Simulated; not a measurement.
Zr₁₆Se₄₇Cl: single-point calculation (part 1 of 2)

- system: Zr₁₆Se₄₇Cl (defect cell, 64 atoms in the cell)
- method: DFT PBE, scalar-relativistic, plane waves, PAW, spin-polarised

The structure derives from an entry of the Crystallography Open Database.

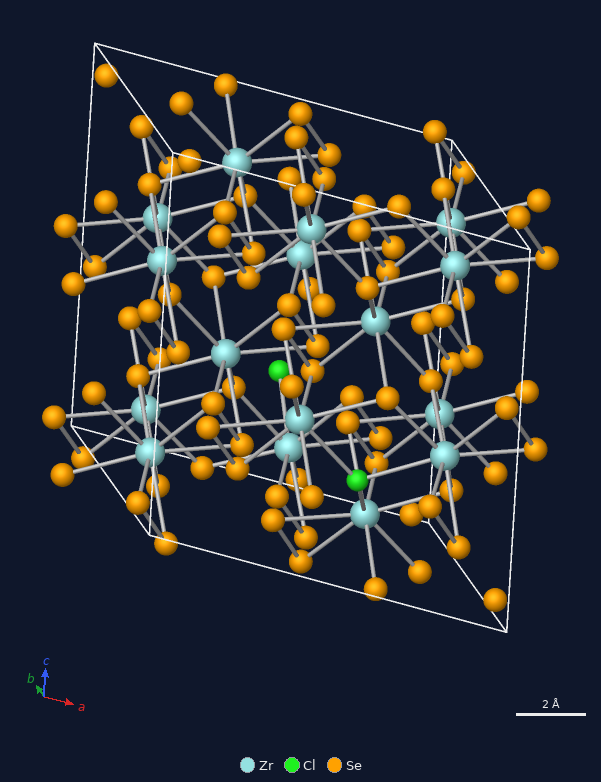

Figure 1. The input geometry (ball-and-stick view of the cell of the calculation, seen slightly off an axis; bonded neighbours outside the cell are drawn too). An atom can appear more than once, as a periodic image.

Input file
```yaml
crystal:
  lattice:
    - [-4.181479, 3.7488, -9.363635]
    - [-6.640321, 3.7488, 9.363635]
    - [10.8218, 7.4976, 0.0]
  atoms:
    - { symbol: Zr, position: [0.6650462223, 0.3221352335, 0.1321598018], spin: 0.2 }
    - { symbol: Zr, position: [0.1604889745, 0.8202288891, 0.1343369946] }
    - { symbol: Zr, position: [0.9120906902, 0.5713528456, 0.3847398116] }
    - { symbol: Zr, position: [0.4102446785, 0.067363229, 0.3867207503], spin: 0.2 }
    - { symbol: Zr, position: [0.1608134772, 0.8207769684, 0.6349634272] }
    - { symbol: Zr, position: [0.661644195, 0.3208934391, 0.6350443083] }
    - { symbol: Zr, position: [0.4112692852, 0.0704975257, 0.8840697063] }
    - { symbol: Zr, position: [0.9111643065, 0.5712832098, 0.8843235224] }
    - { symbol: Zr, position: [0.8424492871, 0.1819606698, 0.3689283259], spin: 0.2 }
    - { symbol: Zr, position: [0.3383575159, 0.679517718, 0.3654387896] }
    - { symbol: Zr, position: [0.0889598937, 0.430642233, 0.6164541271] }
    - { symbol: Zr, position: [0.58846564, 0.9296707753, 0.6157144574] }
    - { symbol: Zr, position: [0.3374223654, 0.6791495612, 0.8650278179] }
    - { symbol: Zr, position: [0.8382663496, 0.1794074835, 0.865606037] }
    - { symbol: Zr, position: [0.5861251447, 0.9254780138, 0.1125896769], spin: 0.2 }
    - { symbol: Zr, position: [0.0885624588, 0.4296050884, 0.1157566245] }
    - { symbol: Cl, position: [0.5979406001, 0.1466671061, 0.2531466], spin: 0.2 }
    - { symbol: Se, position: [0.094245188, 0.6499162282, 0.253727481] }
    - { symbol: Se, position: [0.8419411331, 0.3987167514, 0.5021274405] }
    - { symbol: Se, position: [0.3437862776, 0.8999141468, 0.5041178145] }
    - { symbol: Se, position: [0.0935408451, 0.650236204, 0.7537836963] }
    - { symbol: Se, position: [0.5942990679, 0.1499611176, 0.7538503888] }
    - { symbol: Se, position: [0.3449787969, 0.9018792093, 0.0053434182] }
    - { symbol: Se, position: [0.8441935851, 0.4003422195, 0.003602587] }
    - { symbol: Se, position: [0.9054437234, 0.3494399619, 0.2469915835] }
    - { symbol: Se, position: [0.4060182134, 0.8503313016, 0.2455368049] }
    - { symbol: Se, position: [0.1556498777, 0.6002038233, 0.4965832496] }
    - { symbol: Se, position: [0.6564998917, 0.1005505913, 0.4957728325] }
    - { symbol: Se, position: [0.4054831006, 0.8500376718, 0.746478616] }
    - { symbol: Se, position: [0.9059164657, 0.3504882517, 0.746297391] }
    - { symbol: Se, position: [0.6553599811, 0.0993156839, 0.9968953157] }
    - { symbol: Se, position: [0.1556018167, 0.6004049216, 0.9962173585] }
    - { symbol: Se, position: [0.8616984814, 0.0356587248, 0.1765012413] }
    - { symbol: Se, position: [0.3641345652, 0.5332350603, 0.1756638666] }
    - { symbol: Se, position: [0.1146296432, 0.2836159595, 0.4259080265] }
    - { symbol: Se, position: [0.6142631236, 0.7833272875, 0.4259622824] }
    - { symbol: Se, position: [0.3642123897, 0.5336668891, 0.6759694927] }
    - { symbol: Se, position: [0.8642181898, 0.0337215799, 0.6760332498] }
    - { symbol: Se, position: [0.6141511091, 0.7833051173, 0.9255437994] }
    - { symbol: Se, position: [0.1138670137, 0.2837835902, 0.9258263441] }
    - { symbol: Se, position: [0.635682553, 0.4647959799, 0.3228051664] }
    - { symbol: Se, position: [0.1355510924, 0.9668814291, 0.3248246815] }
    - { symbol: Se, position: [0.8848980967, 0.7164062447, 0.5740767382] }
    - { symbol: Se, position: [0.385267794, 0.216187949, 0.5742079881] }
    - { symbol: Se, position: [0.1356609923, 0.9671654724, 0.8249721654] }
    - { symbol: Se, position: [0.6355691921, 0.4665671785, 0.8242285367] }
    - { symbol: Se, position: [0.3883001828, 0.2171671043, 0.075544378] }
    - { symbol: Se, position: [0.8851251843, 0.71658376, 0.0740946033] }
    - { symbol: Se, position: [0.7501354529, 0.9250324851, 0.2866395331] }
    - { symbol: Se, position: [0.2522801309, 0.4234032442, 0.2866173084] }
    - { symbol: Se, position: [0.0027956257, 0.173351601, 0.5371721561] }
    - { symbol: Se, position: [0.5024317, 0.6732618462, 0.5361149197] }
    - { symbol: Se, position: [0.2523983019, 0.4234633736, 0.7864457463] }
    - { symbol: Se, position: [0.7519866664, 0.9229586402, 0.7862618075] }
    - { symbol: Se, position: [0.5016980607, 0.6722996737, 0.0361863319] }
    - { symbol: Se, position: [0.003341037, 0.1729798202, 0.0360011489] }
    - { symbol: Se, position: [0.7479756979, 0.5768767909, 0.2131930043] }
    - { symbol: Se, position: [0.2497559827, 0.0774389825, 0.2150244759] }
    - { symbol: Se, position: [0.9979132239, 0.8272315889, 0.4639218327] }
    - { symbol: Se, position: [0.4975270474, 0.3246367952, 0.4623646382] }
    - { symbol: Se, position: [0.2477245692, 0.076995152, 0.713744521] }
    - { symbol: Se, position: [0.7470005839, 0.5770125035, 0.7131687816] }
    - { symbol: Se, position: [0.497711377, 0.3272582115, 0.9638004425] }
    - { symbol: Se, position: [0.997854343, 0.8279195713, 0.9639111009] }
magnetization:
  spin_polarized: true
basis:
  ecutwfc: 420
  fft_grid_basis: typed
kpoints:
  mp_grid: { grid: [1, 1, 1] }
hamiltonian:
  xc: pbe
  pseudopotentials: { kind: paw }
scf:
  occupations: { method: gaussian, width: 0.05 }
output:
  forces: true
  stress: false
  eigenvalues: true
  bader: true
  write_density: true
  volumetric_format: npy
  populations: true
```

Command:
```bash
dft run input.yaml --threads 8 --pin off --max-ram 16384MiB --backend cpu --events-out ev --progress --plain --runs-dir out
```

The program's output
```
Engine: dft, aarch64-unknown-linux-gnu
Pseudopotentials: kind: paw
Pseudopotential: Zr, paw, valence charge 12, recommended cutoff 420 eV (normal), Zr.paw
Pseudopotential: Cl, paw, valence charge 7, recommended cutoff 420 eV (normal), Cl.paw
Pseudopotential: Se, paw, valence charge 16, recommended cutoff 420 eV (normal), Se.paw
Functional definition: PBE
  parameter kappa = 0.804
  parameter beta = 0.06672455060314922
  exchange = pbe_x(kappa = kappa, mu = beta*pi^2/3)
  correlation = pbe_c(beta = beta)
Crystal: 64 atoms, lattice volume = 1519.484 Å³
Basis set: ecut = 420 eV, 29655 PW (Γ), exchange–correlation on 150×162×180 points (8 copies of the dense FFT grid, shifted against one another)
Bands: 572, of which v1, the nominal top of the filled ones, is band 476 counted from 1 (475 counted from 0)
Symmetry: 1 space group operations
Space group: P1 (ITA 1), of the structure as read, at distance tolerance 1.1e-4 Å
Magnetic group: BNS 1.1 (UNI 1), of the structure as read, at distance tolerance 1.1e-4 Å
k-points: 1
Non-local potential: Zr, projectors of the file, l = 0: 3, l = 1: 2, l = 2: 2, l = 3: 2
Non-local potential: Cl, projectors of the file, l = 0: 2, l = 1: 2, l = 2: 2
Non-local potential: Se, projectors of the file, l = 0: 2, l = 1: 2, l = 2: 3, l = 3: 1
PAW form: soft (Blöchl's): semilocal exchange-correlation on the pseudo side does not see the compensation charge
PAW one-centre angular grid: Zr, 590 points (default); XC on 64 Gauss nodes
PAW one-centre angular grid: Cl, 110 points (default); XC on 64 Gauss nodes
PAW one-centre angular grid: Se, 590 points (default); XC on 64 Gauss nodes
Initial density: superposition of atomic densities (chi_scale 0.1, normalization cell, long waves kept (reshape's long-wave potential 0.57 eV rms))
Starting moments: Σ|m| = 1 μB on 5 of 64 sites
Initial wavefunctions: pseudopotential atomic-orbital guess
Functional: x = pbe(κ = 0.804, μ = 0.2195149727645171), c = pbe(β = 0.06672455060314922)
SCF iter   1: F=—  HF=-325202.171659 eV  |F-HF|=—  |Δ(HF+E_count)|=         —  Δρ=4.07e-2 (↑4.06e-2 ↓4.07e-2)  dr2=5.99e2  dr2_m=2.50e-2  M=0.210 μB ∫|m|=0.295 μB  β_m=0.30  ethr=3.10e-3  ⟨swp⟩=6.0  Hψ=4104  notcnv=0
Mixer restart at iter 1: flushing history
preconditioner: auto → Resta (q_TF=auto, 2.523 Å⁻¹)  ε∞=6.1  [insulator: Δε(μ)=0.084 eV  Ē_g=7.952 eV  σ=0.050 eV  W_gap=0.60  n_scr=410 (ndim 8)  ℏωp=17.9 eV  f_vac=0.029  D(μ)=37.99/eV (n_scr^D=248)  ε∞_Penn≈6.1]
spin=Collinear: Resta preconditioning applied to the charge; magnetization (m = ρ↑ − ρ↓) channel mixes plain (no charge-response kernel on spin).
SCF iter   2: F=—  HF=-325146.471380 eV  |F-HF|=—  |Δ(HF+E_count)|=    5.57e1  Δρ=1.68e-2 (↑1.66e-2 ↓1.68e-2)  dr2=5.16e1  dr2_m=1.44e-2  M=0.096 μB ∫|m|=0.192 μB  β_m=0.34  ethr=3.10e-3  ⟨swp⟩=3.0  Hψ=1736  notcnv=0  defer=176
SCF iter   3: F=—  HF=-325138.728336 eV  |F-HF|=—  |Δ(HF+E_count)|=    7.74e0  Δρ=1.08e-2 (↑1.08e-2 ↓1.08e-2)  dr2=1.29e1  dr2_m=5.76e-3  M=0.029 μB ∫|m|=0.117 μB  β_m=0.54  ethr=3.10e-3  ⟨swp⟩=2.0  Hψ=1328  notcnv=0  defer=178
SCF iter   4: F=—  HF=-325135.645078 eV  |F-HF|=—  |Δ(HF+E_count)|=    3.08e0  Δρ=3.36e-3 (↑3.36e-3 ↓3.34e-3)  dr2=9.43e-1  dr2_m=8.15e-5  M=0.007 μB ∫|m|=0.038 μB  β_m=0.71  ethr=1.35e-3  ⟨swp⟩=2.0  Hψ=1512  notcnv=0  defer=178
SCF iter   5: F=—  HF=-325135.721736 eV  |F-HF|=—  |Δ(HF+E_count)|=   7.67e-2  Δρ=9.27e-4 (↑9.27e-4 ↓9.23e-4)  dr2=1.05e-1  dr2_m=3.51e-6  M=0.006 μB ∫|m|=0.014 μB  β_m=0.70  ethr=9.91e-5  ⟨swp⟩=2.0  Hψ=1684  notcnv=0  defer=178
SCF iter   6: F=—  HF=-325135.728112 eV  |F-HF|=—  |Δ(HF+E_count)|=   6.38e-3  Δρ=3.85e-4 (↑3.85e-4 ↓3.85e-4)  dr2=1.30e-2  dr2_m=8.22e-7  M=0.005 μB ∫|m|=0.008 μB  β_m=0.85  ethr=1.10e-5  ⟨swp⟩=2.0  Hψ=1816  notcnv=0  defer=178
SCF iter   7: F=—  HF=-325135.736098 eV  |F-HF|=—  |Δ(HF+E_count)|=   7.99e-3  Δρ=1.28e-4 (↑1.28e-4 ↓1.27e-4)  dr2=1.85e-3  dr2_m=1.99e-7  M=0.003 μB ∫|m|=0.004 μB  β_m=0.81  ethr=1.37e-6  ⟨swp⟩=2.0  Hψ=2062  notcnv=0  defer=178
SCF iter   8: F=—  HF=-325135.736772 eV  |F-HF|=—  |Δ(HF+E_count)|=   6.74e-4  Δρ=5.37e-5 (↑5.37e-5 ↓5.30e-5)  dr2=2.66e-4  dr2_m=6.16e-8  M=0.002 μB ∫|m|=0.003 μB  β_m=0.83  ethr=1.95e-7  ⟨swp⟩=2.0  Hψ=2062  notcnv=0  defer=178
SCF iter   9: F=—  HF=-325135.736995 eV  |F-HF|=—  |Δ(HF+E_count)|=   2.23e-4  Δρ=2.03e-5 (↑2.03e-5 ↓2.03e-5)  dr2=5.19e-5  dr2_m=5.11e-9  M=0.002 μB ∫|m|=0.002 μB  β_m=0.88  ethr=2.80e-8  ⟨swp⟩=2.0  Hψ=2062  notcnv=0  defer=178
SCF iter  10: F=—  HF=-325135.737021 eV  |F-HF|=—  |Δ(HF+E_count)|=   2.57e-5  Δρ=9.06e-6 (↑8.90e-6 ↓9.06e-6)  dr2=1.13e-5  dr2_m=1.75e-9  M=0.001 μB ∫|m|=0.002 μB  β_m=0.82  ethr=5.45e-9  ⟨swp⟩=2.0  Hψ=2062  notcnv=0  defer=178
SCF iter  11: F=—  HF=-325135.737026 eV  |F-HF|=—  |Δ(HF+E_count)|=   4.91e-6  Δρ=3.68e-6 (↑3.68e-6 ↓3.63e-6)  dr2=1.92e-6  dr2_m=1.02e-9  M=0.001 μB ∫|m|=0.001 μB  β_m=0.86  ethr=1.19e-9  ⟨swp⟩=2.0  Hψ=2062  notcnv=0  defer=178
SCF iter  12: F=—  HF=-325135.737027 eV  |F-HF|=—  |Δ(HF+E_count)|=   1.17e-6  Δρ=1.61e-6 (↑1.60e-6 ↓1.61e-6)  dr2=3.71e-7  dr2_m=5.41e-10  M=0.001 μB ∫|m|=0.001 μB  β_m=0.93  ethr=2.02e-10  ⟨swp⟩=2.0  Hψ=2054  notcnv=0  defer=178
SCF iter  13: F=—  HF=-325135.737027 eV  |F-HF|=—  |Δ(HF+E_count)|=   2.61e-7  Δρ=8.83e-7 (↑8.44e-7 ↓8.83e-7)  dr2=1.58e-7  dr2_m=2.61e-10  M=0.001 μB ∫|m|=0.001 μB  β_m=0.83  ethr=3.90e-11  ⟨swp⟩=2.0  Hψ=2046  notcnv=0  defer=178
SCF iter  14: F=-325135.737027 eV  HF=-325135.737027 eV  |F-HF|=8.27e-9  |Δ(HF+E_count)|=   2.21e-9  Δρ=3.66e-7 (↑3.66e-7 ↓3.57e-7)  dr2=1.91e-8  dr2_m=1.73e-10  M=0.000 μB ∫|m|=0.001 μB  ethr=1.05e-11  ⟨swp⟩=10.0  Hψ=5442  notcnv=0
SCF 1 converged in 14 iterations: F = -325135.737027 eV  dr2 = 1.91e-8
  greatest PAW one-centre occupation: 1.000 electrons in one spin orbital (limit 2), on the Se atom at site 34 (counted from 0), in its partial waves of l = 2
```

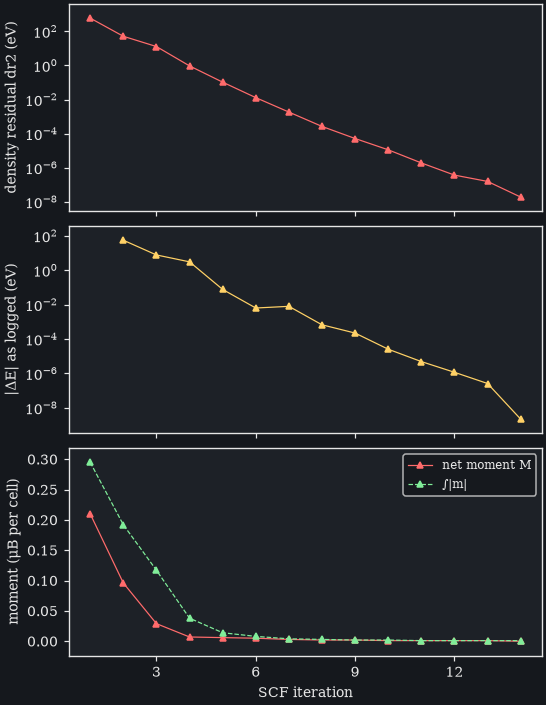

Figure 2. Convergence of the self-consistent field: density residual dr2, size of the energy change and magnetic moment against the SCF iteration. The residual falls at every step. The net moment goes from 0.2 to 0.0 μB per cell, and ∫|m| falls to zero.

```
iteration 14: the least curvature of the free energy that was read at this close is 0.228 (0.354 in the run's own bands): not negative
WARN: the starting moments were not kept: the SCF closed with an absolute magnetisation of 5.2e-4 μB, where they sum to 1 μB in size (5 sites). That is at most 0.1 of that sum. Measured as dr2_m measures the in/out step, that magnetisation stands 2.0e-9 eV from none, at or under the dr2_threshold of 1.0e-7 eV: it is no larger than a step whose dr2_m would equal this threshold. The system may hold no moment; this SCF shows only that its start led to no more than that. To try another start: raise the starting moments (crystal.atoms[].spin, magnetization.per_species, magnetization.initial_magnetization, or on a non-collinear deck that types none of these the spinor_matrix: blocks that start its atoms; where the total moment is fixed, keep their sum and leave initial_magnetization as it is; typed ones take the place of any that the run laid by itself, positive ones on a crystal's lanthanoids without a Hubbard term where scf.initial_density.shell_occupations: [] is typed) or, if the notice of its spin-set hold's release reads "site moments contracting" or "site moments show no strong build", lengthen the hold (scf.mixing.spin_hold: { on: { confirm: 4 } }). Each may lead to a state that holds a moment. A second SCF, from the converged charge density, with the starting moments and any scf.initial_density.shell_occupations laid on it anew, would have followed, and was not run: the deck does not ask for one (magnetization.retry_lost_moments is false, the default). To let it run, set magnetization.retry_lost_moments: true and run the deck again, where that key's refused combinations let it; where memory then withholds it, that run's warning says so.
SCF converged after 14 iterations
Magnetization: 0.0004 μB (475.5002 up, 475.4998 down)
Absolute magnetization: 0.0005 μB (∫|ρ↑−ρ↓|, with the PAW one-centre terms)
Spin contamination: 0.0000 ħ² per cell (⟨S²⟩ above its minimum at these occupations)
Per-site moments (μB) at R_I (Å): [(1.770151539810759e-6, 1.1253758957399667), (-2.7177226698447274e-7, 1.1278053361279432), (3.084827110386286e-7, 1.1291106209535322), (5.923974823186414e-7, 1.1264106901471844), (1.9863757204121706e-7, 1.1280196883876656), (-3.629708191084737e-7, 1.1285422857407477), (2.2803950655951085e-7, 1.1268330161841333), (-3.084211942091902e-7, 1.1299539276198853), (3.226049432820125e-7, 1.115311631298789), (3.2383973008700547e-7, 1.129033430598282), (9.8618349324605e-7, 1.1268421771277), (2.4778316857635633e-7, 1.1281941550141874), (9.115872816638833e-7, 1.128498756638642), (1.5119861744603288e-7, 1.129901193414416), (3.1257882803292866e-7, 1.1162946311016386), (1.6091202948080272e-7, 1.1287487723442529), (6.163675865127556e-7, 1.1306315133726195), (1.9788915565730064e-6, 1.1302648085588691), (1.4404333903960989e-6, 1.123065445854046), (1.4666673719152165e-6, 1.131957027307978), (1.7955319608196322e-6, 1.12961463939346), (2.2005942768344195e-6, 1.1300685923102005), (1.4566222310813544e-6, 1.120390146635204), (1.4403085728900717e-6, 1.132790305697645), (9.66822497359391e-7, 1.1267307694946003), (1.4962557551218117e-6, 1.1326766467802258), (1.283786963660944e-6, 1.1297264049507019), (1.5988056556830287e-6, 1.1269827590252814), (1.2773089916195861e-6, 1.132628846217251), (1.4070184257422694e-6, 1.129944030041316), (9.291714581085326e-7, 1.1328477968410775), (1.2932657469481043e-6, 1.132763200487259), (2.311627339669856e-6, 0.9871181053851138), (5.555986119615019e-6, 0.989103380796015), (5.4737057596602326e-6, 0.9916277085588397), (2.826021944438403e-6, 0.9861245864345407), (2.7603012310428162e-6, 0.9879118053901619), (5.69550761182393e-6, 0.989061537524099), (5.618672591374213e-6, 0.9919532712424421), (2.842174431183011e-6, 0.9859692947890744), (5.138061690774989e-6, 0.9900343818531447), (6.0764118435657696e-6, 0.9900989425710351), (5.599926313718373e-6, 0.9902824187627439), (6.504209537903109e-6, 0.9900752429163612), (5.906226461400574e-6, 0.9906893533776849), (5.289722774377427e-6, 0.9905052372871015), (4.692217125058291e-6, 0.9891199000748602), (5.587356130610001e-6, 0.9912949878144105), (4.844290207306465e-6, 0.9871181053851138), (7.621338893508414e-6, 0.989103380796015), (8.024369640881075e-6, 0.9916277085588397), (4.563715139524512e-6, 0.9861245864345407), (4.349375418731317e-6, 0.9879118053901619), (7.519203896487668e-6, 0.989061537524099), (8.012515964293401e-6, 0.9919532712424421), (4.3294070415005635e-6, 0.9859692947890744), (8.381953340975929e-6, 0.9900343818531447), (7.139048164906091e-6, 0.9900989425710351), (7.312437142532297e-6, 0.9902824187627439), (7.464857257845902e-6, 0.9900752429163612), (7.738128801924055e-6, 0.9906893533776849), (7.540303959243379e-6, 0.9905052372871015), (7.94626975883926e-6, 0.9891199000748602), (8.060797449474624e-6, 0.9912949878144105)]
Free energy (F): -325135.737027 eV
Harris-Foulkes:  -325135.737027 eV  (|F-HF|=8.27e-9)
Internal energy: -325135.708752 eV  (E = F + TS)
E sigma→0 (E₀):  -325135.722889 eV
Entropy (-TS):   -0.028275 eV (-0.442 meV/atom)
Fermi energy:    9.667973 eV
--- Per-component energies (eV) ---
  E_band       = -19309.165023
  E_kinetic    = 11074.042006
  E_local      = -128200.874275  (includes V_loc(G=0)·N_el)
  E_nonlocal   = -26703.492175
  E_hartree    = 61665.579730
  E_xc         = -7616.403018
  E_vxc        = -7824.341157  (∫ρ·V_xc dr)
  E_paw        = -137748.490557  (= ΣΔE_a)
  E_vpaw       = 9014.362515  (= ΣTr[D̂ρ^β])
  E_aug_tail   = -0.027637  (compensation charges beyond the density's cutoff)
  E_ewald      = -97606.042826
  E_smearing   = -0.028275  (= −TS)
  E_closure    = -0.000000  (closes the sum)
  Σ components = -325135.737027   (vs F -325135.737027, Δ=0.00e0)
```

The run behind this (64 atoms in its input) took 8.2 min on 8 threads of Arm Neoverse N1, with a peak memory of 4.4 GiB. The host was shared, so the time is rough. The program was a development build.
